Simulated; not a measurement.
# Sb₂O₃: crystal structure

Sb₂O₃ in the orthorhombic space group Pccn; a = 4.934 Å, b = 12.339 Å and c = 5.402 Å. Cell and atoms were relaxed with PBEsol.

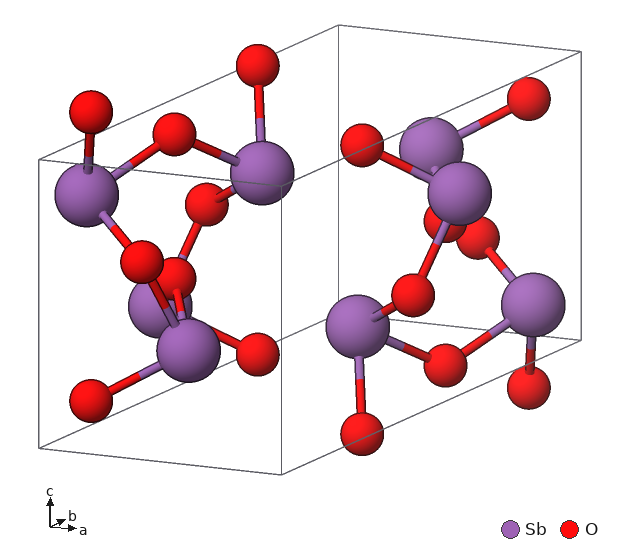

The frame is the conventional cell. Atoms beyond the cell are drawn where they complete the neighbours of those inside.

Each Sb has three O neighbours, 2.01–2.06 Å away. Each O is bound to two Sb. The bonds drawn link the atoms into chains.

The conventional cell holds 4 formula units in 328.8 Å³, which makes a density of 5.89 g/cm³.

Run time: 2 min on 4 threads of Arm Neoverse V1, shared host (cell relaxation, PBEsol, Sb2O3, 20 atoms, k-mesh 6×3×5, cutoff 420 eV).
